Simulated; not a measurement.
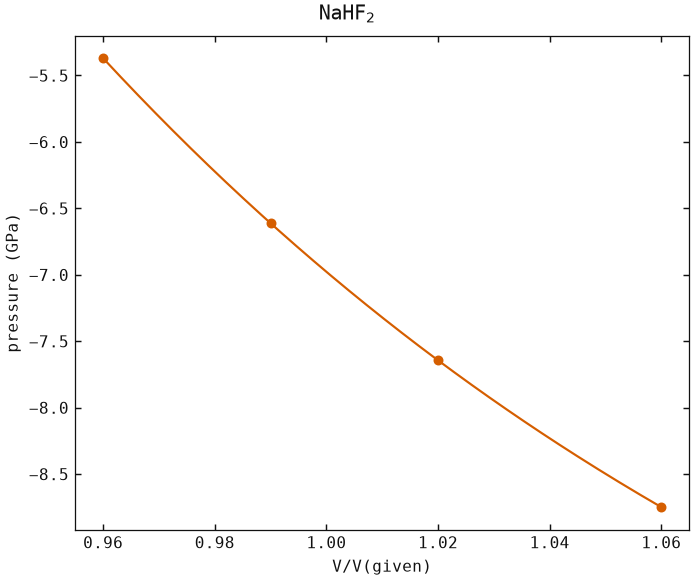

Plotted: pressure against V/V(given) for NaHF₂, space group R-3m (No. 166).

Starting cell:
```xyz
4
Lattice="1.7284 0.9979 4.6389 -1.7284 0.9979 4.6389 0.0000 -1.9958 4.6389" Properties=species:S:1:pos:R:3 pbc="T T T"
Na    0.0000    0.0000    0.0000
H     0.0000    0.0000    6.9583
F     0.0000    0.0000    5.7058
F     0.0000    0.0000    8.2109
```

Method: periodic Kohn-Sham DFT of a crystal at fixed atoms, scaled to the stated factor times the given cell; pressure positive in compression. Level: LDA.

```csv
setting,value
method,all-electron PAW
relativity,scalar
k mesh,10×10×10
occupations,Fermi–Dirac
smearing width,0.02 eV
nucleus,Gaussian
```

V(given) is 12.00 Å³/atom.

From this curve and the settings, what does the calculation give for the largest field gradient Vzz at the same points?

The largest field gradient Vzz rises from 11.290 1e21 V/m² at V/V(given) 0.96 to 11.903 1e21 V/m² at 1.06.

```tsv
V/V(given)	largest field gradient Vzz (1e21 V/m²)
0.96	11.290
0.99	11.484
1.02	11.669
1.06	11.903
```

Note: the volumes run don't bracket the minimum of the energy, so any equilibrium value is extrapolated; shape and atomic fractions are frozen while scaling, which makes layered, chain and framework solids too stiff.

Run times: 4 timed runs behind this (inputs of 4 atoms) needed 31 to 33 s of wall time each, on one thread of Arm Neoverse V2. Launch command: `dft run input.yaml --threads 1 --pin off --max-ram 4096MiB --backend cpu --events-out ev --progress --plain --runs-dir out`. The hosts were shared, and the program was a development build.
